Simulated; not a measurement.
**Levels of the vacancy V_F in BaLiF3 (Pm-3m)**

Charge states of V_F in BaLiF3 (Pm-3m), set against the band edges. Model: a cell of 80 host atoms with 1 F taken out.

Main program and level: unnamed code; place-levels on PBE0 form with 0.372 exact exchange runs: charge-transition levels and formation energies with image-charge correction and potential alignment at the atomic sites.

**1. The structure**

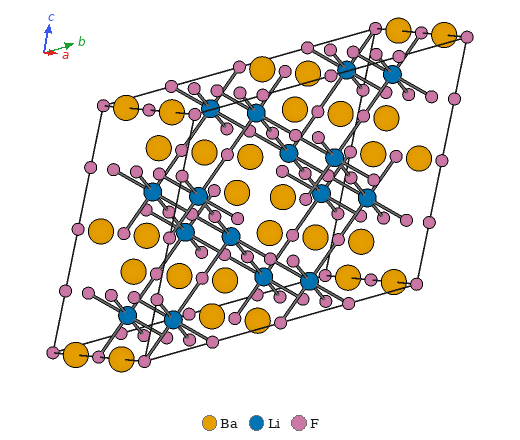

The starting structure, seen slightly off an axis (barium orange, lithium blue, fluorine pink). Some periodic images of atoms are drawn too.

The cell holds 79 atoms: 16 Ba, 16 Li and 47 F. Its edges and angles: a = 11.197 Å, b = 11.197 Å, c = 11.197 Å, α = 60.0°, β = 60.0°, γ = 60.0°. It derives from BaLiF3 (space group Pm-3m). Nearest the centre at fractional (0.500, 0.250, 0.750): Li14 at 1.98 Å, Li53 at 1.98 Å, Ba12 at 2.80 Å, F8 at 2.80 Å, Ba41 at 2.80 Å, F59 at 2.80 Å, F40 at 2.80 Å, Ba52 at 2.80 Å.

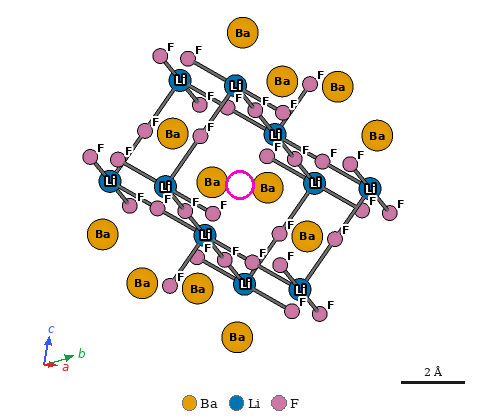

The atoms within 5 Å of the centre. A ring marks the centre wherever it is empty.

Coordinates:

```xyz
79
Lattice="0.0000 7.9172 7.9172 7.9172 0.0000 7.9172 7.9172 7.9172 0.0000" Properties=species:S:1:pos:R:3 pbc="T T T"
Ba    0.0000    0.0000    0.0000
Ba    3.9586    3.9586    3.9586
Li    1.9793    1.9793    1.9793
Li    5.9379    5.9379    5.9379
F     3.9586    1.9793    1.9793
F     0.0000    1.9793    1.9793
F     1.9793    1.9793    0.0000
F     1.9793    1.9793    3.9586
F     1.9793    0.0000    1.9793
F     1.9793    3.9586    1.9793
Ba    3.9586    3.9586    0.0000
Ba    7.9172    7.9172    3.9586
Li    5.9379    5.9379    1.9793
Li    9.8965    9.8965    5.9379
F     7.9172    5.9379    1.9793
F     3.9586    5.9379    1.9793
F     5.9379    5.9379    0.0000
F     5.9379    5.9379    3.9586
F     5.9379    3.9586    1.9793
F     5.9379    7.9172    1.9793
Ba    3.9586    0.0000    3.9586
Ba    7.9172    3.9586    7.9172
Li    5.9379    1.9793    5.9379
Li    9.8965    5.9379    9.8965
F     7.9172    1.9793    5.9379
F     3.9586    1.9793    5.9379
F     5.9379    1.9793    3.9586
F     5.9379    1.9793    7.9172
F     5.9379    0.0000    5.9379
F     5.9379    3.9586    5.9379
Ba    7.9172    3.9586    3.9586
Ba   11.8758    7.9172    7.9172
Li    9.8965    5.9379    5.9379
Li   13.8551    9.8965    9.8965
F    11.8758    5.9379    5.9379
F     7.9172    5.9379    5.9379
F     9.8965    5.9379    3.9586
F     9.8965    5.9379    7.9172
F     9.8965    3.9586    5.9379
F     9.8965    7.9172    5.9379
Ba    0.0000    3.9586    3.9586
Ba    3.9586    7.9172    7.9172
Li    1.9793    5.9379    5.9379
Li    5.9379    9.8965    9.8965
F     3.9586    5.9379    5.9379
F     0.0000    5.9379    5.9379
F     1.9793    5.9379    3.9586
F     1.9793    5.9379    7.9172
F     1.9793    3.9586    5.9379
F     1.9793    7.9172    5.9379
Ba    3.9586    7.9172    3.9586
Ba    7.9172   11.8758    7.9172
Li    5.9379    9.8965    5.9379
Li    9.8965   13.8551    9.8965
F     3.9586    9.8965    5.9379
F     5.9379    9.8965    3.9586
F     5.9379    9.8965    7.9172
F     5.9379    7.9172    5.9379
F     5.9379   11.8758    5.9379
Ba    3.9586    3.9586    7.9172
Ba    7.9172    7.9172   11.8758
Li    5.9379    5.9379    9.8965
Li    9.8965    9.8965   13.8551
F     7.9172    5.9379    9.8965
F     3.9586    5.9379    9.8965
F     5.9379    5.9379    7.9172
F     5.9379    5.9379   11.8758
F     5.9379    3.9586    9.8965
F     5.9379    7.9172    9.8965
Ba    7.9172    7.9172    7.9172
Ba   11.8758   11.8758   11.8758
Li    9.8965    9.8965    9.8965
Li   13.8551   13.8551   13.8551
F    11.8758    9.8965    9.8965
F     7.9172    9.8965    9.8965
F     9.8965    9.8965    7.9172
F     9.8965    9.8965   11.8758
F     9.8965    7.9172    9.8965
F     9.8965   11.8758    9.8965
```

Known beforehand: the electronic dielectric constant, 2.69, and the static one, 15.66, computed on the host (DFPT, PBEsol).

The cell's shortest repeat is 11.2 Å.

**2. What was run first**

Levels follow from differences of total energies between charge states, each relaxed by itself.

Random displacements of about 0.05 Å break the site symmetry at the start, so that the relaxation can reach a distorted minimum if there is one. Forces are taken at the zone centre alone. The cell holds 1 electron more than the neutral one, with a uniform background that keeps it neutral on the whole.

One state's input; the others differ in charge, spin, start and seed, and in occupations where the table says so.

qm1.relax/input.yaml

```yaml
crystal:
  lattice:
    - [0.0, 3.95861044, 3.95861044]
    - [3.95861044, 0.0, 3.95861044]
    - [3.95861044, 3.95861044, 0.0]
  atoms:
    - { symbol: Ba, position: [0.0, 0.0, 0.0] }
    - { symbol: Ba, position: [0.5, 0.5, 0.5] }
    - { symbol: Li, position: [0.25, 0.25, 0.25] }
    - { symbol: Li, position: [0.75, 0.75, 0.75] }
    - { symbol: F, position: [0.0, 0.5, 0.5] }
    - { symbol: F, position: [0.5, 0.0, 0.0] }
    - { symbol: F, position: [0.0, 0.0, 0.5] }
    - { symbol: F, position: [0.5, 0.5, 0.0] }
    - { symbol: F, position: [0.0, 0.5, 0.0] }
    - { symbol: F, position: [0.5, 0.0, 0.5] }
  supercell: [2, 2, 2]
  defects: [{ vacancy: 54 }]
total_charge: -1
basis:
  ecutwfc: 420
  xc_grid: 2
hamiltonian:
  xc: pbesol
kpoints:
  mp_grid: { grid: [1, 1, 1] }
scf:
  occupations: { method: fixed }
  max_iter: 80
output:
  forces: true
  charged_corrections:
    epsilon: 2.69
    static_epsilon: 15.66
    defect_position: [0.5, 0.25, 0.75]
relax:
  f_tol: 0.02
  max_steps: 60
  random_displacement: { amplitude: 0.05, seed: 6329 }
checkpoint:
  write: "../qm1.relax.run"
  compress: false
  write_wavefunctions: true
  write_every: 100000
```

On the command line:

```sh
$ dft run input.yaml --threads 32 --pin off --max-ram 131891MiB --backend cuda --events-out ev --progress --plain --runs-dir out
```

Exact exchange opens the gap and lessens the self-interaction that spreads bound carriers; this run is a single point that starts from the saved hybrid relaxation.

The run of this state that the levels use, under PBE0 form with 0.372 exact exchange:

qm1.hyb/input.yaml

```yaml
crystal:
  checkpoint: "../qm1.hrelax.run"
  host: checkpoint
total_charge: -1
basis:
  ecutwfc: 420
  xc_grid: 2
hamiltonian:
  xc: { preset: pbe0, exx: 0.372 }
kpoints:
  mp_grid: { grid: [1, 1, 1] }
scf:
  occupations: { method: fixed }
  max_iter: 80
output:
  forces: true
  charged_corrections:
    epsilon: 2.69
    static_epsilon: 15.66
    defect_position: [0.5, 0.25, 0.75]
  eigenvalues: true
  eigenstates: { localisation: true }
checkpoint:
  read: "../qm1.hrelax.run"
  write: "../qm1.hyb.run"
  compress: false
  write_wavefunctions: false
  write_every: 100000
```

Relaxations under PBEsol at the zone centre alone; times on 1 × NVIDIA GB200 with 32 threads of Arm Neoverse V2, shared host:

```
charge  moment (μB)  occupations    outcome  steps  largest displacement against the far atoms (Å)   time
    −1            0        fixed  converged      4                                            0.05  3.1 s
     0            1        fixed  converged      5                                            0.07    4 s
    +1            0        fixed  converged      5                                            0.16  3.5 s
```

Relaxations under PBE0 form with 0.372 exact exchange at the zone centre alone; times on 1 × NVIDIA GB200 with 32 threads of Arm Neoverse V2, shared host:

```
charge  moment (μB)  occupations    outcome  steps  largest displacement against the far atoms (Å)  time
    −1            0        fixed  converged      5                                            0.08  18 s
     0            1        fixed  converged      4                                            0.08  24 s
    +1            0        fixed  converged      4                                            0.16  14 s
```

Single points under PBE0 form with 0.372 exact exchange at the zone centre alone; times on 1 × NVIDIA GB200 with 32 threads of Arm Neoverse V2, shared host:

```
charge  moment (μB)  occupations    outcome   time
    −1            0        fixed  converged  5.1 s
     0            1        fixed  converged   12 s
    +1            0        fixed  converged  8.1 s
```

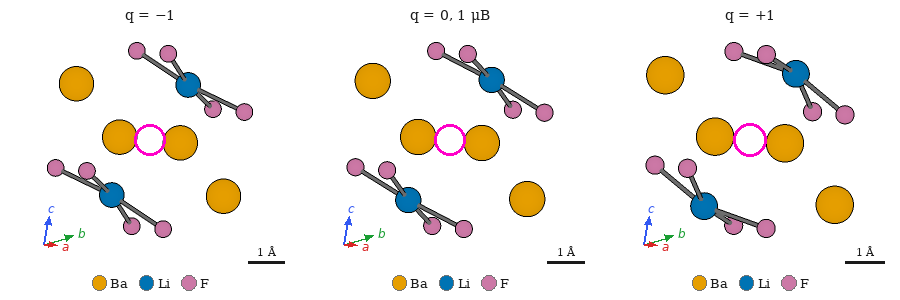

The structures near the centre after relaxation with PBE0 form with 0.372 exact exchange, by charge. A ring marks the centre wherever it is empty.

Distances (Å) from the ideal centre to the nearest atoms after relaxation with PBE0 form with 0.372 exact exchange:

```
charge  moment (μB)       1.       2.       3.       4.       5.       6.
    −1            0  Li 1.93  Li 1.94  Ba 2.73  Ba 2.74  Ba 2.74  Ba 2.74
     0            1  Li 2.06  Li 2.06   F 2.80   F 2.80   F 2.80   F 2.80
    +1            0  Li 2.14  Li 2.14   F 2.65   F 2.65   F 2.65   F 2.65
```

**3. place-levels, PBEsol, the zone centre alone**

levels.relax.yaml

```yaml
host:
  run: host.relax.run
states: [qm1.relax.run, q0_M1.relax.run, qp1.relax.run]
chemical_potentials:
  F:
    energy: -797.642924
    dataset: <sha256 of the dataset>
```

On the command line:

```sh
$ dft place-levels levels.relax.yaml -- --threads 32 --pin off --max-ram 131891MiB
```

Numbers of over 12 decimals in the logs are rounded to 6 here.

The log of the run:

```text
(+1/0) 5.614 eV above the valence edge, 0.980 eV under the conduction edge
(0/-1) 6.367 eV above the valence edge, 0.227 eV under the conduction edge
formation energy of charge +1: +0.778 eV with the Fermi level at the valence edge
formation energy of charge 0: +6.391 eV with the Fermi level at the valence edge
formation energy of charge -1: +12.758 eV with the Fermi level at the valence edge
  edges by pbesol of host.levels_from (<dir>), its mesh sampled to repeats of 11.20 Å (the valence edge +0.000 eV and the conduction edge +0.000 eV from those of the host's own run), gap 6.593 eV; the host is sampled to repeats of 11.20 Å
[... the lines on each state left out ...]
```

Wall time 2 s (32 threads of Arm Neoverse V2, shared host).

Under PBEsol the gap is 6.59 eV, (+1/0) 5.61, (0/−1) 6.37 eV.

**4. Levels against the band edges, PBEsol, a 2×2×2 shifted mesh**

The relaxed structure is kept and the sampling changed to a 2×2×2 shifted mesh.

qm1.semi/input.yaml

```yaml
crystal:
  checkpoint: "../qm1.relax.run"
  host: checkpoint
total_charge: -1
basis:
  ecutwfc: 420
  xc_grid: 2
hamiltonian:
  xc: pbesol
kpoints:
  mp_grid: { grid: [2, 2, 2], shift: [0.5, 0.5, 0.5] }
scf:
  occupations: { method: fixed }
  max_iter: 80
output:
  forces: true
  charged_corrections:
    epsilon: 2.69
    static_epsilon: 15.66
    defect_position: [0.5, 0.25, 0.75]
  eigenvalues: true
  eigenstates: { localisation: true }
checkpoint:
  read: "../qm1.relax.run"
  write: "../qm1.semi.run"
  compress: false
  write_wavefunctions: false
  write_every: 100000
```

The job ended after 3.6 s (1 × NVIDIA GB200 with 32 threads; peak memory 1.7 GiB).

levels.semi.yaml is levels.relax.yaml with these lines changed:

```diff
-  run: host.relax.run
-states: [qm1.relax.run, q0_M1.relax.run, qp1.relax.run]
+  run: host.semi.run
+states: [qm1.semi.run, q0_M1.semi.run, qp1.semi.run]
+geometry_from:
+  qm1.semi.run: qm1.relax.run
+  q0_M1.semi.run: q0_M1.relax.run
+  qp1.semi.run: qp1.relax.run
```

On the command line:

```sh
$ dft place-levels levels.semi.yaml -- --threads 32 --pin off --max-ram 131891MiB
```

The log of the run:

```text
(+1/0) 5.737 eV above the valence edge, 0.879 eV under the conduction edge
(0/-1) 6.665 eV above the valence edge, in the conduction band
formation energy of charge +1: +0.806 eV with the Fermi level at the valence edge
formation energy of charge 0: +6.543 eV with the Fermi level at the valence edge
formation energy of charge -1: +13.208 eV with the Fermi level at the valence edge
[...]
[... the lines on each state left out ...]
```

Elapsed: 2.7 s, on 32 threads of Arm Neoverse V2, shared host.

Under PBEsol the gap is 6.62 eV, (+1/0) 5.74, (0/−1) 6.66 (outside the gap) eV; the stage before (PBEsol, at other k-points) gave a gap of 6.59 eV and levels within 0.30 eV of these.

(Part 1 of 2 ends here.)

[Logs are printed without paths, hosts, clocks, repeated set-up lines and the standing remarks that a program may print on its own settings, such as how far it seeks lower states.]

[Hosts, paths, dates, database ids (printed as entryN), source tags and the programs' standing remarks are cut or masked in the printed files.]

[Where a table of states has a column of steps, it counts the stored structures, which are thinned; the runs took as many ionic steps or more.]

[A defect's name tells the site on which it was built; relaxed atoms can leave that site.]

[For some hosts the program warned that the k-mesh of the response run may be too coarse for force constants and the static dielectric constant; such warnings are not shown here.]
